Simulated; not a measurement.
## The vacancy V_Cd in CdS (F-43m) at charge −1

One charge state (−1) of a vacancy in CdS (F-43m), run in a cell of 24 host atoms with 1 Cd taken out.

Main program and level: unnamed code; plane-wave PAW DFT, r2SCAN; relaxation and single points of a defect supercell at fixed charge in a uniform background.

**1. Set-up**

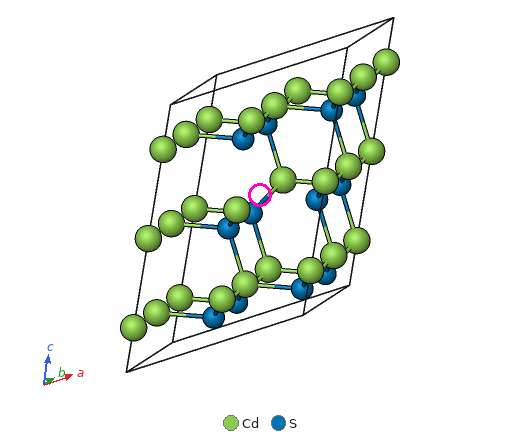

Start, viewed slightly off an axis; cadmium green, sulfur blue. A ring marks the centre wherever it is empty. Bonds to atoms that aren't drawn are left out. Some periodic images of atoms are drawn too.

The cell holds 23 atoms: 11 Cd and 12 S. Cell: a = 8.314 Å, b = 8.314 Å, c = 12.471 Å, α = 60.0°, β = 60.0°, γ = 60.0°. It derives from CdS (space group F-43m). Nearest the centre at fractional (0.500, 0.500, 0.667): S6 at 2.55 Å, S10 at 2.55 Å, S16 at 2.55 Å, S4 at 2.55 Å, Cd5 at 4.16 Å, Cd13 at 4.16 Å, Cd7 at 4.16 Å, Cd17 at 4.16 Å. The cell carries charge −1.

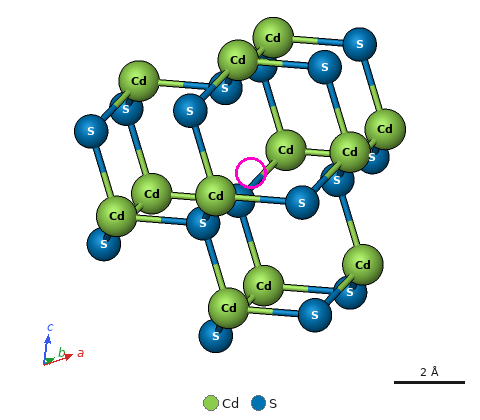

The atoms within 5 Å of the centre. A ring marks the centre wherever it is empty.

Structure file:

```xyz
23
Lattice="0.0000 5.8787 5.8787 5.8787 0.0000 5.8787 8.8180 8.8180 0.0000" Properties=species:S:1:pos:R:3 pbc="T T T"
Cd    0.0000    0.0000    0.0000
S     4.4090    4.4090    4.4090
Cd    2.9393    2.9393    0.0000
S     7.3484    7.3484    4.4090
Cd    5.8787    5.8787    0.0000
S    10.2877   10.2877    4.4090
Cd    2.9393    0.0000    2.9393
S     7.3484    4.4090    7.3484
Cd    5.8787    2.9393    2.9393
S    10.2877    7.3484    7.3484
Cd    8.8180    5.8787    2.9393
S    13.2270   10.2877    7.3484
Cd    0.0000    2.9393    2.9393
S     4.4090    7.3484    7.3484
Cd    2.9393    5.8787    2.9393
S     7.3484   10.2877    7.3484
Cd    5.8787    8.8180    2.9393
S    10.2877   13.2270    7.3484
Cd    2.9393    2.9393    5.8787
S     7.3484    7.3484   10.2877
Cd    5.8787    5.8787    5.8787
S    10.2877   10.2877   10.2877
S    13.2270   13.2270   10.2877
```

Known beforehand: the electronic dielectric constant, 6.49, and the static one, 10.34, computed on the host (DFPT, PBEsol, on the r2SCAN cell), and a cell off the functional's own equilibrium shifts the ionic part.

The cell's shortest repeat is 8.3 Å.

Spin is on, and the cell's moment is fixed at 1 μB.

**2. Relaxing the atoms, r2SCAN**

Each atom starts 0.05 Å or so off its site in a random direction: a symmetric start keeps its symmetry, and would miss off-centre moves and Jahn–Teller distortions. Forces are taken on a 2×2×2 shifted mesh. The cell holds 1 electron more than the neutral one, with a uniform background that keeps it neutral on the whole. The electron count is odd, so at least one spin is unpaired; this run locks the moment at 1 μB.

qm1_M1.relax/input.yaml reads:

```yaml
crystal:
  lattice:
    - [0.0, 2.93934313, 2.93934313]
    - [2.93934313, 0.0, 2.93934313]
    - [2.93934313, 2.93934313, 0.0]
  atoms:
    - { symbol: Cd, position: [0.0, 0.0, 0.0] }
    - { symbol: S, position: [0.75, 0.75, 0.75] }
  supercell: [2, 2, 3]
  defects: [{ vacancy: 22 }]
total_charge: -1
basis:
  ecutwfc: 500
  xc_grid: 2
hamiltonian:
  xc: r2scan
  pseudopotentials: { kind: paw, paw: { folder: soft_1 } }
kpoints:
  mp_grid: { grid: [2, 2, 2], shift: [0.5, 0.5, 0.5] }
magnetization:
  spin_polarized: true
  initial_magnetization: 1
  spin_locking: { lock_magnetization: hard }
scf:
  occupations: { method: fixed }
  max_iter: 100
output:
  forces: true
  charged_corrections: { epsilon: 6.49, static_epsilon: 10.34 }
relax:
  f_tol: 0.02
  max_steps: 80
  random_displacement: { amplitude: 0.05, seed: 6612 }
checkpoint:
  write: "../qm1_M1.relax.run"
  compress: false
  write_wavefunctions: true
  write_every: 100000
```

Started as:

```sh
dft run input.yaml --threads 4 --pin off --max-ram 7536MiB --backend cpu --events-out ev --progress --plain --runs-dir out
```

Numbers of over 12 decimals in the logs are rounded to 6 here.

Output:

```text
[... repeated set-up lines and file paths are left out, and long positions are rounded to six places ...]
Warning: This run holds its total moment fixed (magnetization.spin_locking.lock_magnetization: hard) and mixes its density by anderson or broyden (scf.mixing.algorithm, typed or taken by auto). [...]
Engine: dft, x86_64-unknown-linux-gnu
Pseudopotentials: kind: paw
Pseudopotential: Cd, paw, valence charge 20, recommended cutoff 500 eV (meta_gga), soft_1/Cd.paw
Pseudopotential: S, paw, valence charge 6, recommended cutoff 500 eV (meta_gga), soft_1/S.paw
Functional definition: r2SCAN
  parameter k0 = 0.174
  parameter k1 = 0.065
  parameter a1 = 4.9479
  exchange = r2scan_x(k0 = k0, k1 = k1, a1 = a1)
  correlation = r2scan_c
Crystal: 23 atoms, lattice volume = 609.484 Å³
Basis set: ecut = 500 eV, 15465 PW (Γ), exchange–correlation on 128×128×192 points (8 copies of the dense FFT grid, shifted against one another)
Bands: 177, of which v1, the nominal top of the filled ones, is band 147 counted from 1 (146 counted from 0)
Symmetry: 1 space group operations
k-points: 4 of 8 (time reversal used)
Non-local potential: Cd, projectors of the file, l = 0: 3, l = 1: 2, l = 2: 2, l = 3: 1
Non-local potential: S, projectors of the file, l = 0: 2, l = 1: 2, l = 2: 1
PAW form: soft (Blöchl's): semilocal exchange-correlation on the pseudo side does not see the compensation charge
PAW frozen core: Cd, regenerated for the run's functional (the file was generated under x = pbe(κ = 0.804, μ = 0.219515), c = pbe(β = 0.066725))
PAW frozen core: S, regenerated for the run's functional (the file was generated under x = pbe(κ = 0.804, μ = 0.219515), c = pbe(β = 0.066725))
PAW one-centre angular grid: Cd, 590 points (default); XC on 160 Gauss nodes
PAW one-centre angular grid: S, 302 points (default); XC on 160 Gauss nodes
Initial density: superposition of atomic densities (chi_scale 0.1, normalization cell, long waves kept (reshape's long-wave potential 0.19 eV rms))
Starting moments: Σ|m| = 1 μB on 23 of 23 sites
Initial wavefunctions: pseudopotential atomic-orbital guess
Functional: x = r2scan, c = r2scan; τ floored in thin density (d = 2e-4 eV/Å³)
iter 1 solved again at ethr=1.19e-3 eV; its pass at ethr=3.10e-3 eV (dr2=3.49e0 eV) is discarded
SCF iter   1: F=—  HF=-101828.814384 eV  |F-HF|=—  |Δ(HF+E_count)|=         —  Δρ=1.31e-2 (↑1.31e-2 ↓1.31e-2)  dr2=3.50e0  dr2_τ=6.53e-2  dr2_m=5.92e-2  M=1.000 μB ∫|m|=1.050 μB  β_m=1.20  ethr=1.19e-3  ⟨swp⟩=1.8  Hψ=5688  notcnv=0  defer=194
preconditioner: auto → Resta (q_TF=auto, 2.415 Å⁻¹)  ε∞=4.3  [insulator: Δε(μ)=0.099 eV  Ē_g=11.917 eV  n_scr=148 (ndim 8)  ℏωp=21.5 eV  f_vac=0.096  ε∞_Penn≈4.3]
spin=Collinear: Resta preconditioning applied to the charge; magnetization (m = ρ↑ − ρ↓) channel mixes plain (no charge-response kernel on spin).
SCF iter   2: F=—  HF=-101829.163922 eV  |F-HF|=—  |Δ(HF+E_count)|=   3.50e-1  Δρ=9.69e-3 (↑9.59e-3 ↓9.69e-3)  dr2=1.95e0  dr2_τ=2.28e-2  dr2_m=2.99e-3  M=1.000 μB ∫|m|=1.145 μB  β_m=1.20  ethr=1.19e-3  ⟨swp⟩=2.0  Hψ=1254  notcnv=0  defer=227  κ⁻¹=1.0e0(r=1)
SCF iter   3: F=—  HF=-101829.298309 eV  |F-HF|=—  |Δ(HF+E_count)|=   1.34e-1  Δρ=4.10e-3 (↑4.10e-3 ↓4.08e-3)  dr2=3.27e-1  dr2_τ=3.83e-3  dr2_m=4.44e-3  M=1.000 μB ∫|m|=1.188 μB  β_m=1.20  ethr=6.64e-4  ⟨swp⟩=2.5  Hψ=2224  notcnv=0  defer=225  κ⁻¹=1.3e-1(r=2)
SCF iter   4: F=—  HF=-101829.369736 eV  |F-HF|=—  |Δ(HF+E_count)|=   7.14e-2  Δρ=3.75e-3 (↑1.83e-3 ↓3.75e-3)  dr2=3.08e-1  dr2_τ=1.63e-3  dr2_m=1.51e-2  M=1.000 μB ∫|m|=1.166 μB  β_m=1.20  ethr=1.11e-4  ⟨swp⟩=2.8  Hψ=2148  notcnv=0  defer=228  κ⁻¹=6.0e-2(r=3)
SCF iter   5: F=—  HF=-101829.370672 eV  |F-HF|=—  |Δ(HF+E_count)|=   9.36e-4  Δρ=3.53e-3 (↑1.79e-3 ↓3.53e-3)  dr2=2.87e-1  dr2_τ=1.38e-3  dr2_m=1.22e-2  M=1.000 μB ∫|m|=1.163 μB  β_m=1.20  ethr=1.05e-4  ⟨swp⟩=1.0  Hψ=1226  notcnv=0  defer=224  κ⁻¹=4.1e-4(r=4)
SCF iter   6: F=—  HF=-101829.373284 eV  |F-HF|=—  |Δ(HF+E_count)|=   2.61e-3  Δρ=1.71e-3 (↑1.13e-3 ↓1.71e-3)  dr2=5.68e-2  dr2_τ=4.85e-4  dr2_m=3.39e-3  M=1.000 μB ∫|m|=1.160 μB  β_m=1.20  ethr=9.81e-5  ⟨swp⟩=2.2  Hψ=1998  notcnv=0  defer=228  κ⁻¹=1.3e-4(r=5)
SCF iter   7: F=—  HF=-101829.378304 eV  |F-HF|=—  |Δ(HF+E_count)|=   5.02e-3  Δρ=1.20e-3 (↑8.29e-4 ↓1.20e-3)  dr2=3.46e-2  dr2_τ=1.62e-4  dr2_m=7.99e-4  M=1.000 μB ∫|m|=1.148 μB  β_m=1.20  ethr=1.94e-5  ⟨swp⟩=2.0  Hψ=2158  notcnv=0  defer=228  κ⁻¹=1.2e-4(r=6)
SCF iter   8: F=—  HF=-101829.378277 eV  |F-HF|=—  |Δ(HF+E_count)|=   2.69e-5  Δρ=8.58e-4 (↑6.08e-4 ↓8.58e-4)  dr2=1.59e-2  dr2_τ=1.17e-4  dr2_m=7.31e-4  M=1.000 μB ∫|m|=1.147 μB  β_m=1.20  ethr=1.18e-5  ⟨swp⟩=2.5  Hψ=1999  notcnv=0  defer=228  κ⁻¹=1.2e-4(r=7)
SCF iter   9: F=—  HF=-101829.380574 eV  |F-HF|=—  |Δ(HF+E_count)|=   2.30e-3  Δρ=9.48e-4 (↑2.78e-4 ↓9.48e-4)  dr2=1.59e-2  dr2_τ=1.26e-4  dr2_m=1.28e-3  M=1.000 μB ∫|m|=1.146 μB  β_m=1.20  ethr=5.43e-6  ⟨swp⟩=2.0  Hψ=2015  notcnv=0  defer=228  κ⁻¹=1.2e-4(r=8)
SCF iter  10: F=—  HF=-101829.380646 eV  |F-HF|=—  |Δ(HF+E_count)|=   7.22e-5  Δρ=6.08e-4 (↑2.02e-4 ↓6.08e-4)  dr2=6.40e-3  dr2_τ=4.62e-5  dr2_m=4.90e-4  M=1.000 μB ∫|m|=1.145 μB  β_m=1.20  ethr=5.42e-6  ⟨swp⟩=2.2  Hψ=1992  notcnv=0  defer=228  κ⁻¹=8.4e-5(r=8)
SCF iter  11: F=—  HF=-101829.380730 eV  |F-HF|=—  |Δ(HF+E_count)|=   8.40e-5  Δρ=4.28e-4 (↑1.74e-4 ↓4.28e-4)  dr2=3.57e-3  dr2_τ=2.51e-5  dr2_m=2.17e-4  M=1.000 μB ∫|m|=1.145 μB  β_m=1.20  ethr=2.18e-6  ⟨swp⟩=2.0  Hψ=1758  notcnv=0  defer=219  κ⁻¹=1.6e-4(r=8)
SCF iter  12: F=—  HF=-101829.380807 eV  |F-HF|=—  |Δ(HF+E_count)|=   7.68e-5  Δρ=2.53e-4 (↑1.18e-4 ↓2.53e-4)  dr2=1.17e-3  dr2_τ=9.73e-6  dr2_m=8.50e-5  M=1.000 μB ∫|m|=1.145 μB  β_m=1.20  ethr=1.22e-6  ⟨swp⟩=2.0  Hψ=1995  notcnv=0  defer=227  κ⁻¹=4.3e-5(r=8)
SCF iter  13: F=—  HF=-101829.380897 eV  |F-HF|=—  |Δ(HF+E_count)|=   9.02e-5  Δρ=1.50e-4 (↑7.92e-5 ↓1.50e-4)  dr2=4.37e-4  dr2_τ=3.72e-6  dr2_m=2.57e-5  M=1.000 μB ∫|m|=1.145 μB  β_m=1.20  ethr=4.00e-7  ⟨swp⟩=2.0  Hψ=2110  notcnv=0  defer=227  κ⁻¹=1.8e-5(r=8)
SCF iter  14: F=—  HF=-101829.380934 eV  |F-HF|=—  |Δ(HF+E_count)|=   3.70e-5  Δρ=5.66e-5 (↑4.27e-5 ↓5.66e-5)  dr2=6.97e-5  dr2_τ=5.88e-7  dr2_m=2.65e-6  M=1.000 μB ∫|m|=1.146 μB  β_m=1.20  ethr=1.49e-7  ⟨swp⟩=2.0  Hψ=1982  notcnv=0  defer=228  κ⁻¹=1.3e-4(r=8)
SCF iter  15: F=—  HF=-101829.380954 eV  |F-HF|=—  |Δ(HF+E_count)|=   2.01e-5  Δρ=3.95e-5 (↑2.20e-5 ↓3.95e-5)  dr2=2.80e-5  dr2_τ=2.52e-7  dr2_m=2.40e-6  M=1.000 μB ∫|m|=1.146 μB  β_m=1.20  ethr=2.38e-8  ⟨swp⟩=2.0  Hψ=2049  notcnv=0  defer=228  κ⁻¹=9.0e-5(r=8)
[...]
SCF iter  13: F=—  HF=-101829.682881 eV  |F-HF|=—  |Δ(HF+E_count)|=   1.59e-8  Δρ=1.21e-6 (↑8.50e-7 ↓1.21e-6)  dr2=3.01e-8  dr2_τ=2.42e-10  dr2_m=1.50e-9  M=1.000 μB ∫|m|=1.140 μB  β_m=1.20  ethr=2.72e-11  ⟨swp⟩=3.0  Hψ=3419  notcnv=0  κ⁻¹=5.0e-5(r=8)
SCF iter  14: F=—  HF=-101829.682881 eV  |F-HF|=—  |Δ(HF+E_count)|=   7.74e-9  Δρ=6.02e-7 (↑4.89e-7 ↓6.02e-7)  dr2=6.23e-9  dr2_τ=6.85e-11  dr2_m=5.23e-10  M=1.000 μB ∫|m|=1.140 μB  β_m=1.20  ethr=1.03e-11  ⟨swp⟩=3.1  Hψ=3409  notcnv=0  κ⁻¹=2.6e-4(r=8)
SCF iter  15: F=-101829.682881 eV  HF=-101829.682881 eV  |F-HF|=2.36e-9  |Δ(HF+E_count)|=   1.94e-8  Δρ=5.26e-7 (↑3.93e-7 ↓5.26e-7)  dr2=3.90e-9  dr2_τ=4.03e-11  dr2_m=1.70e-10  M=1.000 μB ∫|m|=1.140 μB  ethr=2.13e-12  ⟨swp⟩=3.0  Hψ=3368  notcnv=0
SCF 4 converged in 15 iterations: F = -101829.682881 eV  dr2 = 3.90e-9
relax step   4: F+E_penalty+E_count = -101829.68288062 eV  Δ(F+E_penalty+E_count) = -1.746e-3 eV  max|allowed force component| = 1.105e-2 eV/Å  Δτ_max = 0.0119 Å  (15 SCF iters, accepted)
NSCF: frozen V_eff on 4 k-points
the band table was solved once a step of the walk had ended and its energy, with any forces and stress, was formed, with the checks that follow a solve (6750 applications of the Hamiltonian). They found nothing against the state; [...]
iter 1 solved again at ethr=1.33e-12 eV; its pass at ethr=3.10e-3 eV (dr2=3.88e-9 eV) is discarded
SCF iter   1: F=—  HF=-101829.682881 eV  |F-HF|=—  |Δ(HF+E_count)|=         —  Δρ=5.27e-7 (↑3.93e-7 ↓5.27e-7)  dr2=3.90e-9  dr2_τ=4.03e-11  dr2_m=1.71e-10  M=1.000 μB ∫|m|=1.140 μB  β_m=1.20  ethr=1.33e-12  ⟨swp⟩=2.0  Hψ=4700  notcnv=0
SCF iter   2: F=-101829.682881 eV  HF=-101829.682881 eV  |F-HF|=1.08e-9  |Δ(HF+E_count)|=  9.46e-10  Δρ=3.77e-7 (↑3.10e-7 ↓3.77e-7)  dr2=3.00e-9  dr2_τ=1.57e-11  dr2_m=3.61e-11  M=1.000 μB ∫|m|=1.140 μB  ethr=1.33e-12  ⟨swp⟩=3.0  Hψ=2288  notcnv=0
SCF 5 converged in 2 iterations: F = -101829.682881 eV  dr2 = 3.00e-9
NSCF: frozen V_eff on 4 k-points
the band table was solved once a step of the walk had ended and its energy, with any forces and stress, was formed, with the checks that follow a solve (4845 applications of the Hamiltonian). They found nothing against the state; [...]
SCF converged after 2 iterations
Stability not checked: this state was not tested for a lower state beside it, because the mixer in use, unlike msr1, does not test its closes by its own steps (another_mixer; see scf.mixing.algorithm and scf.lower_state_search)
Magnetization: 1.0000 μB (147.0000 up, 146.0000 down)
Absolute magnetization: 1.1409 μB (∫|ρ↑−ρ↓|, with the PAW one-centre terms)
Spin contamination: 0.0044 ħ² per cell (⟨S²⟩ above its minimum at these occupations)
Per-site moments (μB) at R_I (Å): [(0.000391393, 1.050411), (0.036465, 1.058956), (0.000753675, 1.051419), [... 20 left out ...]
Free energy (F): -101829.682881 eV
Harris-Foulkes:  -101829.682881 eV  (|F-HF|=1.08e-9)
Internal energy: -101829.682881 eV  (E = F + TS)
E sigma→0 (E₀):  -101829.682881 eV
Fermi energy:    5.680059 (↑ 5.590146, ↓ 5.680059) eV
--- Per-component energies (eV) ---
  E_band       = -6147.403945
  E_kinetic    = 6110.526373
  E_local      = -47208.008434  (includes V_loc(G=0)·N_el)
  E_nonlocal   = 1749.475358
  E_hartree    = 21468.016863
  E_xc         = -2644.276079
  E_vxc        = -3455.604430  (∫ρ·V_xc dr)
  E_paw        = -52745.312260  (= ΣΔE_a)
  E_vpaw       = -6495.136482  (= ΣTr[D̂ρ^β])
  E_aug_tail   = 0.000156  (compensation charges beyond the density's cutoff)
  E_vtau       = 215.310385  (kinetic-family band-sum trace: ∫τ·v_τ [+ j·A + Jᵃ·Aᵃ] dr)
  E_ewald      = -28552.575245
  E_core_change = -7.529613  (= ΣΔE_core)
  E_smearing   = -0.000000  (= −TS)
  E_closure    = 0.000000  (closes the sum)
  E_deformation_potential = -11.823036  (in the stress; not in F)
  Σ components = -101829.682881   (vs F -101829.682881, Δ=0.00e0)
--- Forces (eV/Å), atoms counted from 1 ---
  atom   1  Cd     0.00447018     0.00703805    -0.00819433
  atom   2  S      0.00717931     0.00455181    -0.00735451
  atom   3  Cd    -0.00428650    -0.00520498     0.00452156
  atom   4  S     -0.00554836    -0.00145448    -0.00109065
  atom   5  Cd     0.00587429    -0.00284346     0.00348932
  atom   6  S     -0.00147950    -0.00615855    -0.00454695
  atom   7  Cd    -0.00267430    -0.00093669     0.00669645
  atom   8  S      0.00254584    -0.00437958    -0.00027424
  atom   9  Cd    -0.00379845     0.00586955    -0.00034922
  atom  10  S     -0.00346917    -0.00190687     0.00125957
  atom  11  Cd     0.00408833    -0.00368334     0.00482543
  atom  12  S      0.00163005     0.00018622    -0.00089073
  atom  13  Cd     0.00469334     0.00504733    -0.00243493
  atom  14  S     -0.00168288     0.00522912    -0.00047672
  atom  15  Cd     0.00533549     0.00018722    -0.00521045
  atom  16  S     -0.00771100     0.00029926    -0.00179640
  atom  17  Cd     0.00117318    -0.00472996    -0.00578567
  atom  18  S      0.00098283     0.00434449     0.00313946
  atom  19  Cd    -0.00290291    -0.00358807     0.00988189
  atom  20  S     -0.00463677    -0.00515511     0.01098925
  atom  21  Cd    -0.00378930     0.00045285    -0.00651928
  atom  22  S      0.00626473     0.00453425     0.00048287
  atom  23  S     -0.00156984     0.00244123    -0.00186520
  max |Σ_I F_I| component: 1.50e-3 eV/Å
--- Charged-cell corrections in eV (Makov–Payne, q = -1.000 e, ε = 10.340) ---
  F (periodic)     = -101829.682881  (uncorrected; the corrections below are reported, never added to it)
  E_corr1          = +0.228901  (monopole, q²α_M/2εL)
  F Makov-Payne    = -101829.453979  (F + E_corr1; no measured alignment; for a localised charge, not one spread in a band: unchecked)
  no potential alignment in this run, which stands beside a crystal: run the host's input off dft write-host-input, and read the two finished runs by dft place-levels (neither reads a slab, a wire or a sheet, whose cell leaves a vacuum)
--- Band table (eV; the first three rows and the last of 8) ---
  k-point 0 ↑: bands = ["-98.5985", "-98.5493", "-98.5311", "-98.5290", [... 169 left out ...] "13.1294", "13.2483", "13.3251", "13.3598"]
  k-point 1 ↑: bands = ["-98.5986", "-98.5493", "-98.5311", "-98.5290", [... 169 left out ...] "13.1207", "13.1882", "13.2389", "13.3486"]
  [... further k-points left out ...]
--- Relaxed structure (4 steps of the walk, 4 accepted, 0 SCFs on fresh bases) ---
  F+E_penalty+E_count = -101829.68288062 eV   max|allowed force component| = 1.105e-2 eV/Å
  atoms:
    - { symbol: Cd, position: [-0.000278, 0.001663, -0.001963] }
    - { symbol: S, position: [0.375331, 0.378244, 0.248395] }
    - { symbol: Cd, position: [-0.001164, 0.000478, 0.335352] }
    - { symbol: S, position: [0.374603, 0.376581, 0.585447] }
    - { symbol: Cd, position: [0.002432, 0.003323, 0.665336] }
    - { symbol: S, position: [0.378818, 0.381673, 0.905294] }
    - { symbol: Cd, position: [0.011928, 0.495523, -0.002692] }
    - { symbol: S, position: [0.375400, 0.876824, 0.249759] }
    - { symbol: Cd, position: [-0.002906, 0.496618, 0.340748] }
    - { symbol: S, position: [0.374255, 0.871820, 0.586088] }
    - { symbol: Cd, position: [0.003451, 0.494134, 0.664875] }
    - { symbol: S, position: [0.375216, 0.874782, 0.917345] }
    - { symbol: Cd, position: [0.493926, 0.014912, -0.003555] }
    - { symbol: S, position: [0.873963, 0.377085, 0.250304] }
    - { symbol: Cd, position: [0.494887, 0.000254, 0.339994] }
    - { symbol: S, position: [0.868309, 0.375430, 0.586733] }
    - { symbol: Cd, position: [0.494613, 0.005339, 0.664460] }
    - { symbol: S, position: [0.872146, 0.377049, 0.917702] }
    - { symbol: Cd, position: [0.494137, 0.496783, -0.004012] }
    - { symbol: S, position: [0.873896, 0.875681, 0.250447] }
    - { symbol: Cd, position: [0.496117, 0.499199, 0.339260] }
    - { symbol: S, position: [0.873541, 0.873734, 0.585677] }
    - { symbol: S, position: [0.872313, 0.874191, 0.917893] }
```

Elapsed: 3.5 min, on 4 threads of AMD EPYC 9B14 (Zen 4), shared host; peak memory 3.7 GiB.

[end of part 1 of 2]

[Logs are printed without paths, hosts, clocks, repeated set-up lines and the standing remarks that a program may print on its own settings, such as how far it seeks lower states.]

[Hosts, paths, dates, database ids (printed as entryN), source tags and the programs' standing remarks are cut or masked in the printed files.]

[A defect's name tells the site on which it was built; relaxed atoms can leave that site.]

[For some hosts the program warned that the k-mesh of the response run may be too coarse for force constants and the static dielectric constant; such warnings are not shown here.]
